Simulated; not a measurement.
Geometry relaxation of LiNbO3 (part 1 of 2)

- system: LiNbO3 (10 atoms in the cell)
- method: DFT PBE, scalar-relativistic, plane waves, PAW, PAW set soft_1, no spin polarisation

The structure derives from a Materials Project entry.

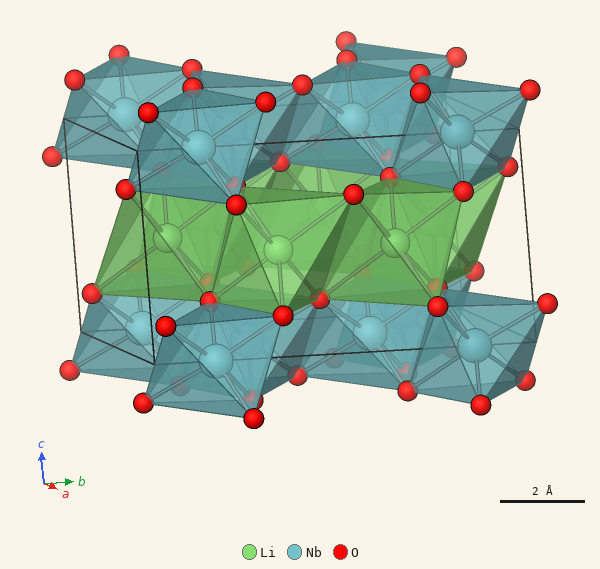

**Figure 1.** The structure as given in the input (polyhedral view of the cell 2 times as large as that of the calculation, set on its symmetry axes, seen slightly off an axis; polyhedra are completed across the faces of the cell).

**The input**
```yaml
crystal:
  lattice:
    - [2.566284, -4.870692, 0.0]
    - [2.566284, 4.870692, 0.0]
    - [-1.218346, 0.0, 5.00072]
  atoms:
    - { symbol: Li, position: [0.34694, 0.65306, 0.5] }
    - { symbol: Li, position: [0.65306, 0.34694, 0.5] }
    - { symbol: Nb, position: [0.160951, 0.839049, 0.0] }
    - { symbol: Nb, position: [0.839049, 0.160951, 0.0] }
    - { symbol: O, position: [0.799013, 0.799013, 0.789702] }
    - { symbol: O, position: [0.200987, 0.200987, 0.210298] }
    - { symbol: O, position: [0.037157, 0.442353, 0.762744] }
    - { symbol: O, position: [0.557647, 0.962843, 0.237256] }
    - { symbol: O, position: [0.962843, 0.557647, 0.237256] }
    - { symbol: O, position: [0.442353, 0.037157, 0.762744] }
basis:
  ecutwfc: 520.0
kpoints:
  mp_grid: { grid: [4, 4, 4] }
hamiltonian:
  xc: pbe
  pseudopotentials: { kind: paw, paw: { folder: soft_1 } }
scf:
  occupations: { method: gaussian, width: 0.1 }
output:
  forces: true
  stress: true
  eigenvalues: true
relax:
  adjacent_minimum: "off"
  f_tol: 0.05
  max_steps: 80
  cell: { stress_tol: 0.5 }
```

Hardware: 4 threads of Arm Neoverse N1, 98 GiB of memory available, shared host.

Launched with:
```bash
dft run input.yaml --threads 4 --pin off --max-ram 8192MiB --backend cpu --events-out ev --progress --plain --runs-dir out
```

**Output**
```
Engine: dft, aarch64-unknown-linux-gnu
Pseudopotentials: kind: paw
Pseudopotential: Li, paw, valence charge 3, recommended cutoff 420 eV (normal), [file]
Pseudopotential: Nb, paw, valence charge 13, recommended cutoff 420 eV (normal), [file]
Pseudopotential: O, paw, valence charge 6, recommended cutoff 420 eV (normal), [file]
Functional definition: PBE
  parameter kappa = 0.804
  parameter beta = 0.06672455060314922
  exchange = pbe_x(kappa = kappa, mu = beta*pi^2/3)
  correlation = pbe_c(beta = beta)
Crystal: 10 atoms, lattice volume = 125.014 Å³
Basis set: ecut = 520 eV, 3379 PW (Γ), exchange–correlation on 90×90×80 points (8 copies of the dense FFT grid, shifted against one another)
Bands: 44, of which v1, the nominal top of the filled ones, is band 34 counted from 1 (33 counted from 0)
Symmetry: 4 space group operations
Space group: C2/m (ITA 12), of the structure as read, at distance tolerance 5.0e-5 Å
k-points: 24 of 64
Non-local potential: Li, projectors of the file, l = 0: 3, l = 1: 2, l = 2: 1
Non-local potential: Nb, projectors of the file, l = 0: 3, l = 1: 2, l = 2: 2, l = 3: 1
Non-local potential: O, projectors of the file, l = 0: 2, l = 1: 2, l = 2: 1
PAW form: soft (Blöchl's): semilocal exchange-correlation on the pseudo side does not see the compensation charge
PAW one-centre angular grid: Li, 110 points (default); XC on 96 Gauss nodes
PAW one-centre angular grid: Nb, 590 points (default); XC on 64 Gauss nodes
PAW one-centre angular grid: O, 110 points (default); XC on 64 Gauss nodes
Initial density: superposition of atomic densities (chi_scale 0.1, normalization cell, long waves kept (reshape's long-wave potential 0.05 eV rms))
Initial wavefunctions: pseudopotential atomic-orbital guess
Functional: x = pbe(κ = 0.804, μ = 0.2195149727645171), c = pbe(β = 0.06672455060314922)
SCF iter   1: F=—  HF=-12930.333967 eV  |F-HF|=—  |Δ(HF+E_count)|=         —  Δρ=7.90e-2  dr2=8.53e0  ethr=3.10e-3  ⟨swp⟩=5.9  Hψ=4115  notcnv=0
preconditioner: auto → Resta (q_TF=auto, 2.465 Å⁻¹)  ε∞=4.8  [insulator: Δε(μ)=4.408 eV  Ē_g=11.855 eV  σ=0.100 eV  W_gap=1.00  n_scr=24 (ndim 8)  ℏωp=23.0 eV  f_vac=0.022  D(μ)=0.00/eV (n_scr^D=0)  ε∞_Penn≈4.8]
SCF iter   2: F=—  HF=-12929.127265 eV  |F-HF|=—  |Δ(HF+E_count)|=    1.21e0  Δρ=4.44e-2  dr2=1.39e0  ethr=3.10e-3  ⟨swp⟩=3.0  Hψ=2074  notcnv=0  defer=96
SCF iter   3: F=—  HF=-12928.999245 eV  |F-HF|=—  |Δ(HF+E_count)|=   1.28e-1  Δρ=2.08e-2  dr2=4.44e-1  ethr=2.04e-3  ⟨swp⟩=2.0  Hψ=1531  notcnv=0  defer=96
SCF iter   4: F=—  HF=-12929.006274 eV  |F-HF|=—  |Δ(HF+E_count)|=   7.03e-3  Δρ=9.93e-3  dr2=1.19e-1  ethr=6.52e-4  ⟨swp⟩=2.8  Hψ=1594  notcnv=0  defer=96
SCF iter   5: F=—  HF=-12929.002781 eV  |F-HF|=—  |Δ(HF+E_count)|=   3.49e-3  Δρ=2.28e-3  dr2=1.25e-2  ethr=1.75e-4  ⟨swp⟩=2.2  Hψ=1504  notcnv=0  defer=96
SCF iter   6: F=—  HF=-12929.007269 eV  |F-HF|=—  |Δ(HF+E_count)|=   4.49e-3  Δρ=6.96e-4  dr2=1.29e-3  ethr=1.83e-5  ⟨swp⟩=2.0  Hψ=1570  notcnv=0  defer=96
SCF iter   7: F=—  HF=-12929.008240 eV  |F-HF|=—  |Δ(HF+E_count)|=   9.71e-4  Δρ=2.78e-4  dr2=1.40e-4  ethr=1.90e-6  ⟨swp⟩=2.0  Hψ=1380  notcnv=0  defer=96
SCF iter   8: F=—  HF=-12929.008399 eV  |F-HF|=—  |Δ(HF+E_count)|=   1.59e-4  Δρ=7.51e-5  dr2=1.00e-5  ethr=2.06e-7  ⟨swp⟩=2.0  Hψ=1417  notcnv=0  defer=96
SCF iter   9: F=—  HF=-12929.008302 eV  |F-HF|=—  |Δ(HF+E_count)|=   9.65e-5  Δρ=1.04e-5  dr2=1.45e-7  ethr=1.47e-8  ⟨swp⟩=2.0  Hψ=1371  notcnv=0  defer=96
SCF iter  10: F=-12929.008303 eV  HF=-12929.008303 eV  |F-HF|=4.43e-9  |Δ(HF+E_count)|=   3.77e-7  Δρ=2.40e-6  dr2=6.15e-9  ethr=1.47e-10  ⟨swp⟩=10.8  Hψ=4653  notcnv=0
SCF 1 converged in 10 iterations: F = -12929.008303 eV  dr2 = 6.15e-9
  greatest PAW one-centre occupation: 1.000 electrons in one spin orbital (limit 2), on the Li atom at site 1 (counted from 0), in its partial waves of l = 0
relax step   1: F+E_penalty+E_count = -12929.00830281 eV  Δ(F+E_penalty+E_count) = +0.000e0 eV  max|allowed force component| = 1.291e0 eV/Å  Δτ_max = 0.0000 Å  P = -5.758 GPa  Ω = 125.014 Å³  (10 SCF iters, dr2 threshold 1.00e-7 eV, accepted)
Crystal: 10 atoms, lattice volume = 122.043 Å³
Basis set: ecut = 520 eV, 3285 PW (Γ), exchange–correlation on 90×90×80 points (8 copies of the dense FFT grid, shifted against one another)
Initial density: handed on by an earlier stage of this run
Initial wavefunctions: those handed on with the density
iter 1 solved again at ethr=1.09e-4 eV; its pass at ethr=3.10e-3 eV (dr2=7.41e-2 eV) is discarded
SCF iter   1: F=—  HF=-12929.115040 eV  |F-HF|=—  |Δ(HF+E_count)|=         —  Δρ=1.06e-2  dr2=7.52e-2  ethr=1.09e-4  ⟨swp⟩=1.0  Hψ=5068  notcnv=0
preconditioner: auto → Resta (q_TF=auto, 2.475 Å⁻¹)  ε∞=5.2  [insulator: Δε(μ)=3.354 eV  Ē_g=11.352 eV  σ=0.100 eV  W_gap=1.00  n_scr=24 (ndim 8)  ℏωp=23.3 eV  f_vac=0.114  D(μ)=0.00/eV (n_scr^D=0)  ε∞_Penn≈5.2]
SCF iter   2: F=—  HF=-12929.100467 eV  |F-HF|=—  |Δ(HF+E_count)|=   1.46e-2  Δρ=5.10e-3  dr2=1.95e-2  ethr=1.09e-4  ⟨swp⟩=2.0  Hψ=1453  notcnv=0
SCF iter   3: F=—  HF=-12929.097958 eV  |F-HF|=—  |Δ(HF+E_count)|=   2.51e-3  Δρ=2.27e-3  dr2=6.42e-3  ethr=2.87e-5  ⟨swp⟩=2.8  Hψ=1802  notcnv=0
SCF iter   4: F=—  HF=-12929.096934 eV  |F-HF|=—  |Δ(HF+E_count)|=   1.02e-3  Δρ=4.96e-4  dr2=5.38e-4  ethr=9.45e-6  ⟨swp⟩=2.2  Hψ=1459  notcnv=0
SCF iter   5: F=—  HF=-12929.096901 eV  |F-HF|=—  |Δ(HF+E_count)|=   3.32e-5  Δρ=1.46e-4  dr2=3.66e-5  ethr=7.91e-7  ⟨swp⟩=2.0  Hψ=1448  notcnv=0
SCF iter   6: F=—  HF=-12929.096931 eV  |F-HF|=—  |Δ(HF+E_count)|=   3.00e-5  Δρ=1.70e-4  dr2=3.15e-5  ethr=5.38e-8  ⟨swp⟩=2.0  Hψ=1630  notcnv=0
SCF iter   7: F=—  HF=-12929.096927 eV  |F-HF|=—  |Δ(HF+E_count)|=   3.92e-6  Δρ=3.29e-5  dr2=1.40e-6  ethr=4.63e-8  ⟨swp⟩=2.0  Hψ=1505  notcnv=0
SCF iter   8: F=-12929.096929 eV  HF=-12929.096928 eV  |F-HF|=1.27e-7  |Δ(HF+E_count)|=   1.40e-6  Δρ=6.64e-6  dr2=6.38e-8  ethr=1.47e-9  ⟨swp⟩=6.2  Hψ=3950  notcnv=0
SCF 2 converged in 8 iterations: F = -12929.096929 eV  dr2 = 6.38e-8
relax step   2: F+E_penalty+E_count = -12929.09692857 eV  Δ(F+E_penalty+E_count) = -8.863e-2 eV  max|allowed force component| = 9.196e-1 eV/Å  Δτ_max = 0.0555 Å  P = -0.177 GPa  Ω = 122.043 Å³  energy of the carried Pulay correction = +2.429e-4 eV  (8 SCF iters, dr2 threshold 1.00e-6 eV, accepted)
Crystal: 10 atoms, lattice volume = 122.282 Å³
Basis set: ecut = 520 eV, 3297 PW (Γ), exchange–correlation on 90×90×80 points (8 copies of the dense FFT grid, shifted against one another)
iter 1 solved again at ethr=9.83e-6 eV; its pass at ethr=3.10e-3 eV (dr2=6.68e-3 eV) is discarded
SCF iter   1: F=—  HF=-12929.166131 eV  |F-HF|=—  |Δ(HF+E_count)|=         —  Δρ=3.69e-3  dr2=6.38e-3  ethr=9.83e-6  ⟨swp⟩=1.7  Hψ=5180  notcnv=0
preconditioner: auto → Resta (q_TF=auto, 2.474 Å⁻¹)  ε∞=5.2  [insulator: Δε(μ)=3.551 eV  Ē_g=11.339 eV  σ=0.100 eV  W_gap=1.00  n_scr=24 (ndim 8)  ℏωp=23.3 eV  f_vac=0.122  D(μ)=0.00/eV (n_scr^D=0)  ε∞_Penn≈5.2]
SCF iter   2: F=—  HF=-12929.165535 eV  |F-HF|=—  |Δ(HF+E_count)|=   5.96e-4  Δρ=1.97e-3  dr2=1.82e-3  ethr=9.38e-6  ⟨swp⟩=1.0  Hψ=1056  notcnv=0
SCF iter   3: F=—  HF=-12929.165647 eV  |F-HF|=—  |Δ(HF+E_count)|=   1.12e-4  Δρ=8.70e-4  dr2=9.38e-4  ethr=2.68e-6  ⟨swp⟩=2.0  Hψ=1585  notcnv=0
SCF iter   4: F=—  HF=-12929.165423 eV  |F-HF|=—  |Δ(HF+E_count)|=   2.23e-4  Δρ=1.63e-4  dr2=3.88e-5  ethr=1.38e-6  ⟨swp⟩=2.0  Hψ=1423  notcnv=0
SCF iter   5: F=—  HF=-12929.165428 eV  |F-HF|=—  |Δ(HF+E_count)|=   4.27e-6  Δρ=4.05e-5  dr2=2.34e-6  ethr=5.71e-8  ⟨swp⟩=2.1  Hψ=1515  notcnv=0
SCF iter   6: F=-12929.165429 eV  HF=-12929.165429 eV  |F-HF|=4.91e-7  |Δ(HF+E_count)|=   1.70e-6  Δρ=2.65e-5  dr2=8.44e-7  ethr=1.47e-9  ⟨swp⟩=6.3  Hψ=4200  notcnv=0
SCF 3 converged in 6 iterations: F = -12929.165429 eV  dr2 = 8.44e-7
relax step   3: F+E_penalty+E_count = -12929.16542882 eV  Δ(F+E_penalty+E_count) = -6.850e-2 eV  max|allowed force component| = 1.494e-1 eV/Å  Δτ_max = 0.0247 Å  P = -0.540 GPa  Ω = 122.282 Å³  energy of the carried Pulay correction = +2.231e-4 eV  (6 SCF iters, dr2 threshold 1.00e-6 eV, accepted)
Crystal: 10 atoms, lattice volume = 122.095 Å³
Basis set: ecut = 520 eV, 3293 PW (Γ), exchange–correlation on 90×90×80 points (8 copies of the dense FFT grid, shifted against one another)
iter 1 solved again at ethr=2.93e-6 eV; its pass at ethr=3.10e-3 eV (dr2=1.99e-3 eV) is discarded
SCF iter   1: F=—  HF=-12929.173802 eV  |F-HF|=—  |Δ(HF+E_count)|=         —  Δρ=1.16e-3  dr2=1.82e-3  ethr=2.93e-6  ⟨swp⟩=2.0  Hψ=4643  notcnv=0
preconditioner: auto → Resta (q_TF=auto, 2.475 Å⁻¹)  ε∞=5.2  [insulator: Δε(μ)=3.614 eV  Ē_g=11.357 eV  σ=0.100 eV  W_gap=1.00  n_scr=24 (ndim 8)  ℏωp=23.3 eV  f_vac=0.122  D(μ)=0.00/eV (n_scr^D=0)  ε∞_Penn≈5.2]
SCF iter   2: F=—  HF=-12929.173600 eV  |F-HF|=—  |Δ(HF+E_count)|=   2.03e-4  Δρ=6.12e-4  dr2=4.42e-4  ethr=2.67e-6  ⟨swp⟩=2.0  Hψ=1465  notcnv=0
SCF iter   3: F=—  HF=-12929.173487 eV  |F-HF|=—  |Δ(HF+E_count)|=   1.13e-4  Δρ=2.98e-4  dr2=1.69e-4  ethr=6.50e-7  ⟨swp⟩=2.5  Hψ=1494  notcnv=0
SCF iter   4: F=—  HF=-12929.173457 eV  |F-HF|=—  |Δ(HF+E_count)|=   2.99e-5  Δρ=5.81e-5  dr2=5.86e-6  ethr=2.48e-7  ⟨swp⟩=2.0  Hψ=1475  notcnv=0
SCF iter   5: F=-12929.173459 eV  HF=-12929.173459 eV  |F-HF|=1.47e-7  |Δ(HF+E_count)|=   1.82e-6  Δρ=2.76e-5  dr2=9.45e-7  ethr=1.47e-9  ⟨swp⟩=6.0  Hψ=4124  notcnv=0
SCF 4 converged in 5 iterations: F = -12929.173459 eV  dr2 = 9.45e-7
relax step   4: F+E_penalty+E_count = -12929.17345850 eV  Δ(F+E_penalty+E_count) = -8.030e-3 eV  max|allowed force component| = 1.282e-1 eV/Å  Δτ_max = 0.0126 Å  P = -0.079 GPa  Ω = 122.095 Å³  energy of the carried Pulay correction = +2.386e-4 eV  (5 SCF iters, dr2 threshold 1.00e-6 eV, accepted)
Crystal: 10 atoms, lattice volume = 122.390 Å³
Basis set: ecut = 520 eV, 3319 PW (Γ), exchange–correlation on 90×90×80 points (8 copies of the dense FFT grid, shifted against one another)
iter 1 solved again at ethr=3.93e-5 eV; its pass at ethr=3.10e-3 eV (dr2=2.67e-2 eV) is discarded
SCF iter   1: F=—  HF=-12929.193056 eV  |F-HF|=—  |Δ(HF+E_count)|=         —  Δρ=4.41e-3  dr2=2.72e-2  ethr=3.93e-5  ⟨swp⟩=1.7  Hψ=4773  notcnv=0
preconditioner: auto → Resta (q_TF=auto, 2.474 Å⁻¹)  ε∞=5.2  [insulator: Δε(μ)=3.675 eV  Ē_g=11.388 eV  σ=0.100 eV  W_gap=1.00  n_scr=24 (ndim 8)  ℏωp=23.3 eV  f_vac=0.129  D(μ)=0.00/eV (n_scr^D=0)  ε∞_Penn≈5.2]
SCF iter   2: F=—  HF=-12929.191723 eV  |F-HF|=—  |Δ(HF+E_count)|=   1.33e-3  Δρ=2.53e-3  dr2=6.97e-3  ethr=3.93e-5  ⟨swp⟩=2.0  Hψ=1338  notcnv=0
SCF iter   3: F=—  HF=-12929.191569 eV  |F-HF|=—  |Δ(HF+E_count)|=   1.54e-4  Δρ=1.21e-3  dr2=2.83e-3  ethr=1.03e-5  ⟨swp⟩=2.0  Hψ=1399  notcnv=0
SCF iter   4: F=—  HF=-12929.191194 eV  |F-HF|=—  |Δ(HF+E_count)|=   3.75e-4  Δρ=2.48e-4  dr2=9.97e-5  ethr=4.16e-6  ⟨swp⟩=2.1  Hψ=1469  notcnv=0
SCF iter   5: F=—  HF=-12929.191170 eV  |F-HF|=—  |Δ(HF+E_count)|=   2.44e-5  Δρ=1.88e-4  dr2=4.23e-5  ethr=1.47e-7  ⟨swp⟩=2.0  Hψ=1821  notcnv=0
SCF iter   6: F=—  HF=-12929.191167 eV  |F-HF|=—  |Δ(HF+E_count)|=   2.63e-6  Δρ=6.00e-5  dr2=4.36e-6  ethr=6.23e-8  ⟨swp⟩=2.1  Hψ=1480  notcnv=0
SCF iter   7: F=-12929.191172 eV  HF=-12929.191171 eV  |F-HF|=5.69e-7  |Δ(HF+E_count)|=   4.00e-6  Δρ=1.28e-5  dr2=2.64e-7  ethr=1.47e-9  ⟨swp⟩=6.3  Hψ=4022  notcnv=0
SCF 5 converged in 7 iterations: F = -12929.191172 eV  dr2 = 2.64e-7
relax step   5: F+E_penalty+E_count = -12929.19117187 eV  Δ(F+E_penalty+E_count) = -1.771e-2 eV  max|allowed force component| = 1.244e-1 eV/Å  Δτ_max = 0.0619 Å  P = +0.713 GPa  Ω = 122.390 Å³  energy of the carried Pulay correction = +2.141e-4 eV  (7 SCF iters, dr2 threshold 1.00e-6 eV, accepted)
Crystal: 10 atoms, lattice volume = 123.696 Å³
Basis set: ecut = 520 eV, 3343 PW (Γ), exchange–correlation on 90×90×80 points (8 copies of the dense FFT grid, shifted against one another)
iter 1 solved again at ethr=2.18e-5 eV; its pass at ethr=3.10e-3 eV (dr2=1.48e-2 eV) is discarded
SCF iter   1: F=—  HF=-12929.200580 eV  |F-HF|=—  |Δ(HF+E_count)|=         —  Δρ=3.55e-3  dr2=1.52e-2  ethr=2.18e-5  ⟨swp⟩=1.5  Hψ=4821  notcnv=0
preconditioner: auto → Resta (q_TF=auto, 2.469 Å⁻¹)  ε∞=5.1  [insulator: Δε(μ)=3.664 eV  Ē_g=11.365 eV  σ=0.100 eV  W_gap=1.00  n_scr=24 (ndim 8)  ℏωp=23.1 eV  f_vac=0.139  D(μ)=0.00/eV (n_scr^D=0)  ε∞_Penn≈5.1]
SCF iter   2: F=—  HF=-12929.201059 eV  |F-HF|=—  |Δ(HF+E_count)|=   4.80e-4  Δρ=2.09e-3  dr2=4.19e-3  ethr=2.18e-5  ⟨swp⟩=2.0  Hψ=1287  notcnv=0
SCF iter   3: F=—  HF=-12929.201387 eV  |F-HF|=—  |Δ(HF+E_count)|=   3.28e-4  Δρ=1.01e-3  dr2=1.73e-3  ethr=6.17e-6  ⟨swp⟩=2.0  Hψ=1415  notcnv=0
SCF iter   4: F=—  HF=-12929.201273 eV  |F-HF|=—  |Δ(HF+E_count)|=   1.14e-4  Δρ=2.02e-4  dr2=6.80e-5  ethr=2.55e-6  ⟨swp⟩=2.1  Hψ=1395  notcnv=0
SCF iter   5: F=—  HF=-12929.201242 eV  |F-HF|=—  |Δ(HF+E_count)|=   3.09e-5  Δρ=1.89e-4  dr2=4.36e-5  ethr=1.00e-7  ⟨swp⟩=2.0  Hψ=1824  notcnv=0
SCF iter   6: F=—  HF=-12929.201237 eV  |F-HF|=—  |Δ(HF+E_count)|=   4.86e-6  Δρ=4.31e-5  dr2=2.29e-6  ethr=6.41e-8  ⟨swp⟩=2.1  Hψ=1481  notcnv=0
SCF iter   7: F=-12929.201241 eV  HF=-12929.201241 eV  |F-HF|=4.06e-7  |Δ(HF+E_count)|=   3.40e-6  Δρ=9.84e-6  dr2=1.56e-7  ethr=1.47e-9  ⟨swp⟩=6.2  Hψ=3953  notcnv=0
SCF 6 converged in 7 iterations: F = -12929.201241 eV  dr2 = 1.56e-7
relax step   6: F+E_penalty+E_count = -12929.20124115 eV  Δ(F+E_penalty+E_count) = -1.007e-2 eV  max|allowed force component| = 1.059e-1 eV/Å  Δτ_max = 0.0524 Å  P = +0.696 GPa  Ω = 123.696 Å³  energy of the carried Pulay correction = +1.070e-4 eV  (7 SCF iters, dr2 threshold 1.00e-6 eV, accepted)
Crystal: 10 atoms, lattice volume = 125.961 Å³
Basis set: ecut = 520 eV, 3405 PW (Γ), exchange–correlation on 90×90×80 points (8 copies of the dense FFT grid, shifted against one another)
iter 1 solved again at ethr=3.42e-5 eV; its pass at ethr=3.10e-3 eV (dr2=2.33e-2 eV) is discarded
SCF iter   1: F=—  HF=-12929.212834 eV  |F-HF|=—  |Δ(HF+E_count)|=         —  Δρ=4.68e-3  dr2=2.43e-2  ethr=3.42e-5  ⟨swp⟩=1.4  Hψ=5092  notcnv=0
preconditioner: auto → Resta (q_TF=auto, 2.462 Å⁻¹)  ε∞=5.1  [insulator: Δε(μ)=3.675 eV  Ē_g=11.316 eV  σ=0.100 eV  W_gap=1.00  n_scr=24 (ndim 8)  ℏωp=22.9 eV  f_vac=0.153  D(μ)=0.00/eV (n_scr^D=0)  ε∞_Penn≈5.1]
SCF iter   2: F=—  HF=-12929.212540 eV  |F-HF|=—  |Δ(HF+E_count)|=   2.93e-4  Δρ=2.70e-3  dr2=6.08e-3  ethr=3.42e-5  ⟨swp⟩=2.0  Hψ=1398  notcnv=0
SCF iter   3: F=—  HF=-12929.212896 eV  |F-HF|=—  |Δ(HF+E_count)|=   3.55e-4  Δρ=1.28e-3  dr2=2.37e-3  ethr=8.94e-6  ⟨swp⟩=2.0  Hψ=1425  notcnv=0
SCF iter   4: F=—  HF=-12929.212893 eV  |F-HF|=—  |Δ(HF+E_count)|=   2.60e-6  Δρ=2.37e-4  dr2=1.14e-4  ethr=3.49e-6  ⟨swp⟩=2.2  Hψ=1514  notcnv=0
SCF iter   5: F=—  HF=-12929.212852 eV  |F-HF|=—  |Δ(HF+E_count)|=   4.12e-5  Δρ=6.92e-5  dr2=8.46e-6  ethr=1.67e-7  ⟨swp⟩=2.2  Hψ=1586  notcnv=0
SCF iter   6: F=—  HF=-12929.212862 eV  |F-HF|=—  |Δ(HF+E_count)|=   1.02e-5  Δρ=4.61e-5  dr2=2.55e-6  ethr=1.24e-8  ⟨swp⟩=2.0  Hψ=1697  notcnv=0
SCF iter   7: F=-12929.212862 eV  HF=-12929.212863 eV  |F-HF|=2.24e-7  |Δ(HF+E_count)|=   5.59e-7  Δρ=2.64e-5  dr2=9.04e-7  ethr=1.47e-9  ⟨swp⟩=6.3  Hψ=4137  notcnv=0
SCF 7 converged in 7 iterations: F = -12929.212862 eV  dr2 = 9.04e-7
relax step   7: F+E_penalty+E_count = -12929.21286235 eV  Δ(F+E_penalty+E_count) = -1.162e-2 eV  max|allowed force component| = 9.057e-3 eV/Å  Δτ_max = 0.0529 Å  P = +0.130 GPa  Ω = 125.961 Å³  energy of the carried Pulay correction = -7.622e-5 eV  (7 SCF iters, dr2 threshold 1.00e-6 eV, accepted)
Initial wavefunctions: pseudopotential atomic-orbital guess (no wavefunctions were taken with the density)
iter 1 solved again at ethr=7.18e-8 eV; its pass at ethr=3.10e-3 eV (dr2=4.88e-5 eV) is discarded
SCF iter   1: F=—  HF=-12929.212704 eV  |F-HF|=—  |Δ(HF+E_count)|=         —  Δρ=9.59e-5  dr2=1.21e-6  ethr=7.18e-8  ⟨swp⟩=3.8  Hψ=7099  notcnv=0
preconditioner: auto → Resta (q_TF=auto, 2.462 Å⁻¹)  ε∞=5.1  [insulator: Δε(μ)=3.684 eV  Ē_g=11.329 eV  σ=0.100 eV  W_gap=1.00  n_scr=24 (ndim 8)  ℏωp=22.9 eV  f_vac=0.153  D(μ)=0.00/eV (n_scr^D=0)  ε∞_Penn≈5.1]
SCF iter   2: F=—  HF=-12929.212810 eV  |F-HF|=—  |Δ(HF+E_count)|=   1.06e-4  Δρ=4.80e-5  dr2=2.33e-7  ethr=1.79e-9  ⟨swp⟩=2.0  Hψ=1538  notcnv=0
SCF iter   3: F=—  HF=-12929.212856 eV  |F-HF|=—  |Δ(HF+E_count)|=   4.60e-5  Δρ=2.38e-5  dr2=7.73e-8  ethr=3.43e-10  ⟨swp⟩=2.0  Hψ=1472  notcnv=0
SCF iter   4: F=-12929.212871 eV  HF=-12929.212870 eV  |F-HF|=2.22e-7  |Δ(HF+E_count)|=   1.45e-5  Δρ=3.23e-6  dr2=8.72e-9  ethr=1.47e-11  ⟨swp⟩=4.2  Hψ=4518  notcnv=0
SCF 8 converged in 4 iterations: F = -12929.212871 eV  dr2 = 8.72e-9
relax step   8: F+E_penalty+E_count = -12929.21287060 eV  Δ(F+E_penalty+E_count) = -8.243e-6 eV  max|allowed force component| = 9.107e-3 eV/Å  Δτ_max = 0.0000 Å  P = +0.130 GPa  Ω = 125.961 Å³  stress off target by 3.17e-1 GPa  SCF on the basis re-selected at this cell (its energy is not comparable with the rows above)  (4 SCF iters)
```

Timing: the PBE cell relaxation behind this (10 atoms in its input) took 48 s of wall time on 4 threads of Arm Neoverse N1. The machine was shared with other jobs. The program was a development build.
